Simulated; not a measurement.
# Infrared lines of SnO₂

Cassiterite (SnO₂) in the tetragonal space group P4₂/mnm, a = 4.827 Å and c = 3.238 Å. Zone-centre modes computed with PBE by linear response, at the computed lattice constants. Each line is drawn with a width of 10 cm⁻¹, chosen for the plot; the lines are those of transverse modes, and the longitudinal ones of polar modes lie higher.

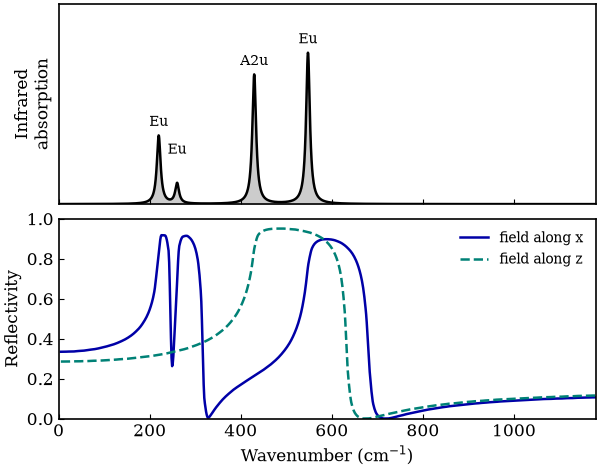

## Exercises

1. At which wavenumber is the strongest infrared line?
2. How many lines does the infrared spectrum show, counting those above 3 % of the strongest?

## Answers

1. 547.7 cm⁻¹.
2. Four, although there are 15 optical modes at the zone centre.

| frequency (cm⁻¹) | modes | symmetry | infrared (strongest = 100) |
| --- | --- | --- | --- |
| 110.1 | 1 | B1g | 0 |
| 141.0 | 1 | B1u | 0 |
| 219.9 | 2 | Eu | 45 |
| 260.3 | 2 | Eu | 13 |
| 340.4 | 1 | A2g | 0 |
| 429.6 | 1 | A2u | 86 |
| 437.1 | 2 | Eg | 0 |
| 526.2 | 1 | B1u | 0 |
| 547.7 | 2 | Eu | 100 |
| 583.3 | 1 | A1g | 0 |
| 706.1 | 1 | B2g | 0 |

With the field along x more than 80 % of the light is reflected from about 220 to 240 cm⁻¹, from about 265 to 305 cm⁻¹ and from about 550 to 650 cm⁻¹: reststrahlen bands. The reflectivity treats each mode as an oscillator whose damping is assumed to be 2 % of its frequency.

Run time: 2.9 min on 4 threads of Intel Xeon at 2.50GHz (Skylake/Cascade Lake), shared host (DFPT phonons, PBE, SnO2, 6 atoms, k-mesh 6×6×8, cutoff 420 eV).
